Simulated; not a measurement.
# SiO2 (P3_121): P_Si, q = +1, part 2 of 2

Aim: the structure, spin and electronic states of P_Si in SiO2 (P3_121) with charge +1. The model is a cell of 72 host atoms with 1 Si taken out and 1 P put in.

Plane-wave PAW DFT, r2SCAN; relaxation and single points of a defect supercell at fixed charge in a uniform background.

So far: Starting point; Geometry, r2SCAN.

### Step 2. Geometry, r2SCAN (continued)

Level of this step: plane-wave PAW DFT, r2SCAN; relaxation of all atoms of a defect supercell at fixed charge in a uniform background; PAW set soft_1.

The steps of the relaxation:

```csv
step,energy less that of the first step (eV),largest force component (eV/Å)
1,0.0000,5.5840
2,-2.4229,3.4176
3,-4.0332,1.0596
4,-4.1917,0.1879
5,-4.1957,0.0710
6,-4.1981,0.0255
7,-4.1984,0.0143
```

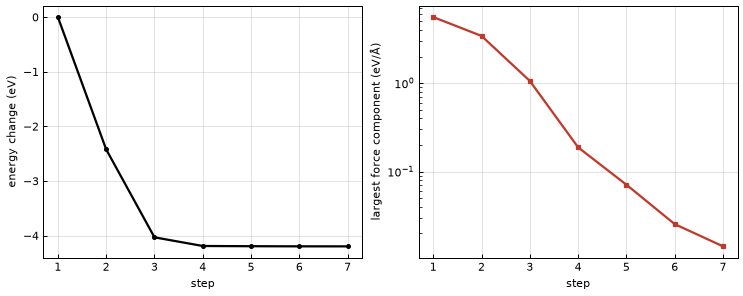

Energy and largest force along the relaxation.

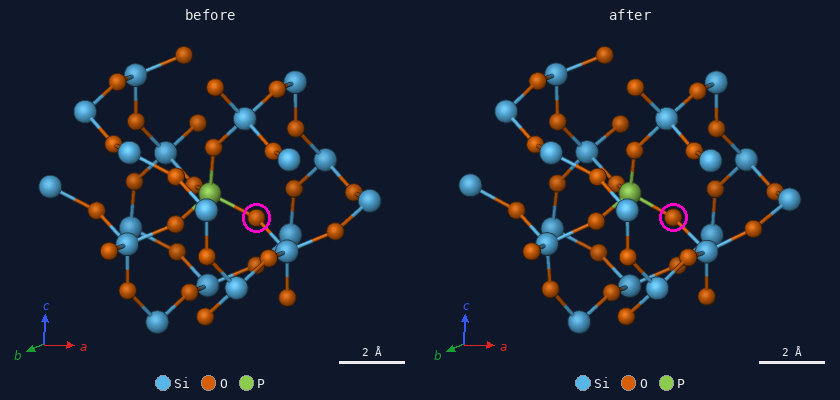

Before and after: the atoms that start within 5 Å of the centre. O9, which moves most, is ringed if it is among them.

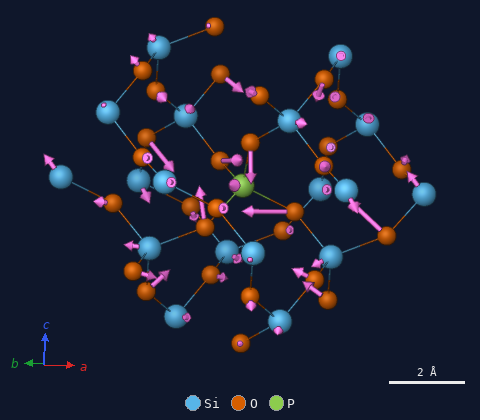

Displacements in the relaxation from the typed sites near the centre, exaggerated, the mean shift taken out; the longest in the cell stands for 0.13 Å.

The atoms that moved most (Å, from the sites as typed, ahead of the random displacement, the mean shift of all atoms taken out):

```csv
atom,dx,dy,dz,length
O9,-0.127,-0.028,-0.005,0.131
O14,0.040,-0.123,0.004,0.129
O40,-0.089,0.019,0.078,0.120
O34,0.063,-0.066,-0.077,0.119
O4,-0.018,-0.003,0.092,0.094
O16,0.005,-0.016,-0.092,0.094
O17,-0.011,0.053,-0.049,0.073
O6,0.050,0.017,0.048,0.071
```

The largest force component ends at 0.0143 eV/Å, within the tolerance of 0.02 eV/Å. The energy fell by 4.20 eV, counted from the randomly displaced start.

Neighbours of P10 at the end:

```csv
atom,distance (Å)
O9,1.527
O14,1.527
O4,1.531
O16,1.531
Si30,3.067
Si38,3.067
Si12,3.069
Si2,3.069
```

### Step 3. Levels and charges at this geometry

Defect states can disperse in a cell of this size, so the energy is taken again at a 2×2×2 shifted mesh, on the relaxed structure. This run also reports how far each state near the gap is spread.

The sampling is now a 2×2×2 shifted mesh.

qp1.point/input.yaml reads:

```yaml
crystal:
  checkpoint: "../qp1.relax.run"
  host: checkpoint
total_charge: 1
basis:
  ecutwfc: 500
  xc_grid: 2
hamiltonian:
  xc: r2scan
  pseudopotentials: { kind: paw, paw: { folder: soft_1 } }
kpoints:
  mp_grid: { grid: [2, 2, 2], shift: [0.5, 0.5, 0.5] }
scf:
  occupations: { method: fermi_dirac, width: 0.01 }
  max_iter: 100
output:
  forces: true
  eigenvalues: true
  charged_corrections:
    epsilon: [2.49, 2.49, 2.52]
    static_epsilon: [4.64, 4.64, 4.86]
    defect_position: [0.265514, 0.265514, 0.5]
  eigenstates: { localisation: true }
  populations: true
  band_densities: [{ bands: [v1, v1] }, { bands: [c1, c1] }]
  write_density: true
  write_potential: true
  volumetric_format: npy
checkpoint:
  read: "../qp1.relax.run"
  write: "../qp1.point.run"
  compress: false
  write_wavefunctions: false
  write_every: 100000
```

Run with:

```bash
$ dft run input.yaml --threads 4 --pin off --max-ram 15073MiB --backend cpu --events-out ev --progress --plain --runs-dir out
```

Numbers of over 12 decimals in the logs are rounded to 6 here.

The log of the run:

```text
[...]
crystal.checkpoint: the structure is that of <dir>, a `relax` run, at its step 7: its result, under r2scan at a charge of 1 e; 72 atoms read, 0 with a starting moment; crystal.structure_sha256 for this input is
[...]
Crystal: 72 atoms, lattice volume = 908.797 Å³
Basis set: ecut = 500 eV, 23025 PW (Γ), exchange–correlation on 144×144×160 points (8 copies of the dense FFT grid, shifted against one another)
Bands: 264, of which v1, the nominal top of the filled ones, is band 192 counted from 1 (191 counted from 0)
Symmetry: 1 space group operations
[...]
k-points: 4 of 8 (time reversal used)
[...]
Stability of the state it starts from, as read at its close in the unpolarized treatment: not read negative (Ritz values of 1 − χ₀K, real part plus size of imaginary part, from 0.93 to 1.3, by its mixing steps under no symmetry)
[...]
SCF iter   4: F=-42845.074685 eV  HF=-42845.074685 eV  |F-HF|=8.70e-9  |Δ(HF+E_count)|=   8.71e-8  Δρ=1.75e-6  dr2=2.58e-8  dr2_τ=1.10e-9  ethr=2.60e-11  ⟨swp⟩=16.0  Hψ=8869  notcnv=0
SCF 1 converged in 4 iterations: F = -42845.074685 eV  dr2 = 2.58e-8
[...]
SCF converged after 4 iterations
Free energy (F): -42845.074685 eV
[...]
Internal energy: -42845.074685 eV  (E = F + TS)
E sigma→0 (E₀):  -42845.074685 eV
Fermi energy:    5.518622 eV
[...]
--- Forces (eV/Å), atoms counted from 1 ---
  atom   1  Si    -0.00163769    -0.00131985    -0.00026625
  atom   2  Si    -0.00185514     0.00139573    -0.00227555
  [... 1 atom left out ...]
  atom   4  O     -0.00227695    -0.00121860    -0.00030259
  [... 4 atoms left out ...]
  atom   9  O     -0.00522680    -0.00238458     0.00306527
  atom  10  P      0.00810588     0.01294177    -0.00032143
  [... 1 atom left out ...]
  atom  12  Si     0.00251258    -0.00131203     0.00318661
  [... 1 atom left out ...]
  atom  14  O     -0.00090401    -0.00729968    -0.00354885
  atom  15  O     -0.00057867     0.00765960    -0.00048714
  atom  16  O      0.00076419    -0.00313300     0.00066571
  [... 13 atoms left out ...]
  atom  30  Si    -0.00384940    -0.00400671     0.00224591
  [... 7 atoms left out ...]
  atom  38  Si    -0.00105828    -0.00512415    -0.00284026
  [... 34 atoms left out ...]
  max |Σ_I F_I| component: 6.74e-4 eV/Å
[...]
F Makov-Payne    = n/a  (the rows are of the electrons' constant alone; dft place-levels tells what screens the charge)
[...]
--- Band table (eV) ---
[...]
[... further k-points left out ...]
--- Löwdin populations: 72 sites ---
  site symbol       q [e]
     0     Si      2.1933
     1     Si      2.1838
  [... 1 atom left out ...]
     3      O      6.7410
  [... 4 atoms left out ...]
     8      O      6.7411
     9      P      2.7143
  [... 1 atom left out ...]
    11     Si      2.1839
  [... 1 atom left out ...]
    13      O      6.7411
    14      O      6.7859
    15      O      6.7410
  [... 13 atoms left out ...]
    29     Si      2.1836
  [... 7 atoms left out ...]
    37     Si      2.1836
  [... 34 atoms left out ...]
  spilling = 0.013826 (of n_electrons = 384.000000)
--- Band densities, each state counted as filled ---
  window                                       electrons  max residual (eV)  cut levels
  bands: [v1, v1]                               2.000000             2.2e-9           0
  bands: [c1, c1]                               2.000000             1.7e-4           0
```

Wall time 1.7 min (4 threads of Arm Neoverse V2, shared host); peak memory 5.4 GiB; 6.8 min of CPU time.

Under r2SCAN at a 2×2×2 shifted mesh the largest force component on this structure is 0.01 eV/Å.

States next to the filling edge at the first k-point, on the run's own zero (eigenstates.tsv). The participation number counts the atoms that a state is spread over, of 72; bands count from 0.

```csv
spin,band,energy (eV),occupation,participation,largest share on,share
both,186,1.897,2.00,33.4,O27,0.06
both,187,1.956,2.00,23.9,O25,0.09
both,188,1.972,2.00,24.9,O61,0.09
both,189,2.022,2.00,28.1,O49,0.07
both,190,2.034,2.00,32.9,O63,0.07
both,191,2.059,2.00,28.1,O67,0.07
both,192,9.365,0.00,55.7,O16,0.04
both,193,10.056,0.00,45.4,P10,0.05
both,194,10.143,0.00,52.4,O40,0.04
both,195,10.352,0.00,56.1,O13,0.04
both,196,10.817,0.00,59.3,P10,0.03
```

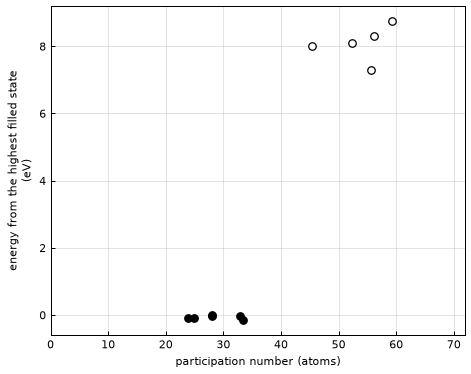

States next to the filling edge at the first k-point: energy against spread. Filled marks are occupied, open marks empty.

Under r2SCAN at the first k-point of a 2×2×2 shifted mesh, the highest filled state is spread over 28 of 72 atoms, and the lowest empty one, 7.31 eV above it, is spread over 56 of 72 atoms.

Löwdin populations of the atoms near the centre, and their excess over far atoms of the same element, which can also hold differences between inequivalent host sites (the log counts sites from 0):

```csv
atom,distance from the centre (Å),electrons,excess
P10,0.06,2.714,-
O14,1.49,6.741,-0.046
O9,1.50,6.741,-0.046
O16,1.56,6.741,-0.046
O4,1.57,6.741,-0.046
Si30,3.04,2.184,-0.008
Si38,3.05,2.184,-0.008
Si12,3.09,2.184,-0.008
```

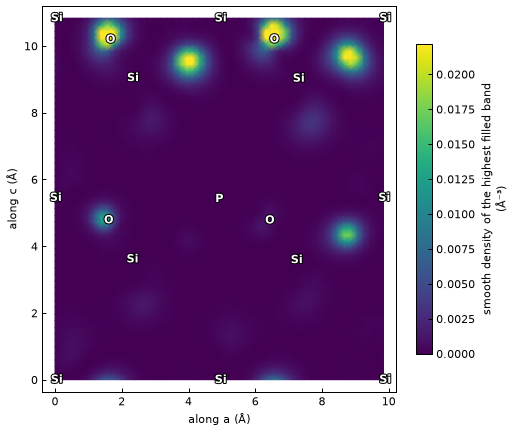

Smooth density of the highest filled band in the ac plane at fractional y = 0.266, through the centre, with atoms of Si and O and P within 0.45 Å of it.

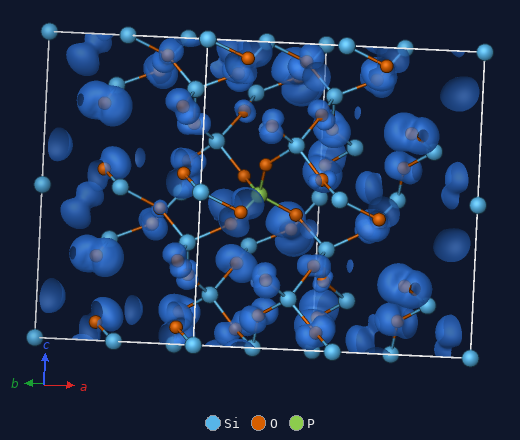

Surface of smooth density of the highest filled band = 0.008 Å⁻³, which holds about 70 % of the integral of its size. Bonds to atoms that aren't drawn are left out.

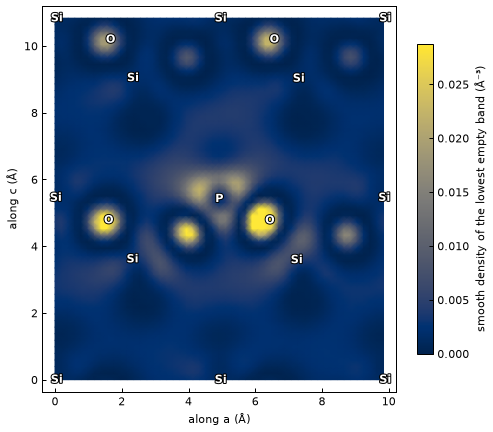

Smooth density of the lowest empty band in the ac plane at fractional y = 0.266, through the centre, with atoms of Si and O and P within 0.45 Å of it.

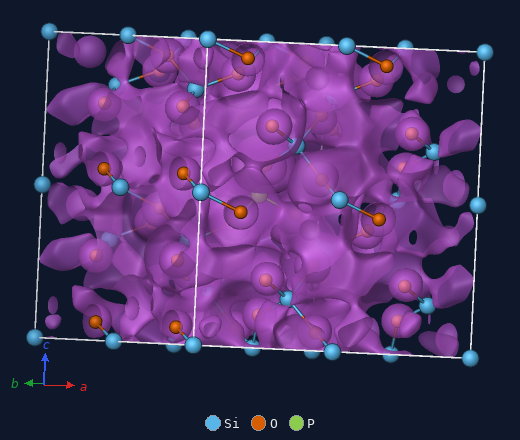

Surface of smooth density of the lowest empty band = 0.0019 Å⁻³, which holds about 70 % of the integral of its size. Bonds to atoms that aren't drawn are left out.

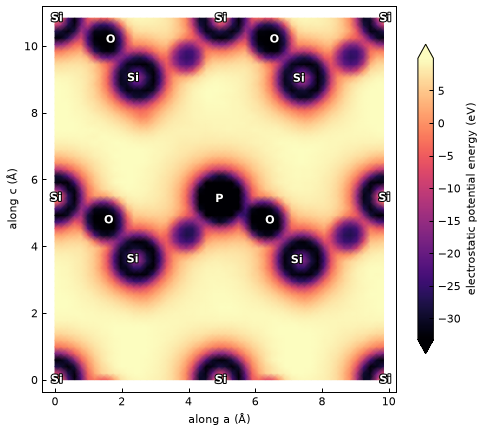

Electrostatic potential energy in the ac plane at fractional y = 0.266, through the centre, with atoms of Si and O and P within 0.45 Å of it. With pseudopotentials it is smooth inside the atoms' cores, unlike the true potential.

### Step 4. Summary of results

```yaml
charge: +1
total_moment: none, the run has no spin polarisation
energy_gained_in_the_first_finished_relaxation_of_this_state_as_set_up: 4.20 eV, from the randomly displaced start
largest_displacement_from_the_ideal_sites: 0.13 Å
neighbours_of_p10: O 1.53, O 1.53, O 1.53, O 1.53, Si 3.07, Si 3.07, Si 3.07, Si 3.07 Å
move_of_p10_off_its_site: 0.05 Å
highest_filled_state_at_the_first_k_point: spread over 28 of 72 atoms
lowest_empty_state_at_the_first_k_point: 7.31 eV above it, spread over 56 of 72 atoms
```

**Reading.** At charge +1 the cell relaxes by 4.20 eV from its start (a figure that depends in part on that start) in its first finished relaxation; after the last one (r2SCAN) atoms stand up to 0.13 Å from the ideal sites; at the first k-point the highest filled state is spread over 28 of 72 atoms and the lowest empty one lies 7.31 eV above it. The energy fell by 4.198 eV from the randomly displaced start; against the sites as typed, O9 ends farthest off, by 0.13 Å, once the mean shift is taken out. Limits: r2SCAN makes the gap too small and tends to spread out bound carriers.

[Logs are printed without paths, hosts, clocks, repeated set-up lines and the standing remarks that a program may print on its own settings, such as how far it seeks lower states.]

[Hosts, paths, dates, database ids (printed as entryN), source tags and the programs' standing remarks are cut or masked in the printed files.]

[A defect's name tells the site on which it was built; relaxed atoms can leave that site.]

[For some hosts the program warned that the k-mesh of the response run may be too coarse for force constants and the static dielectric constant; such warnings are not shown here.]
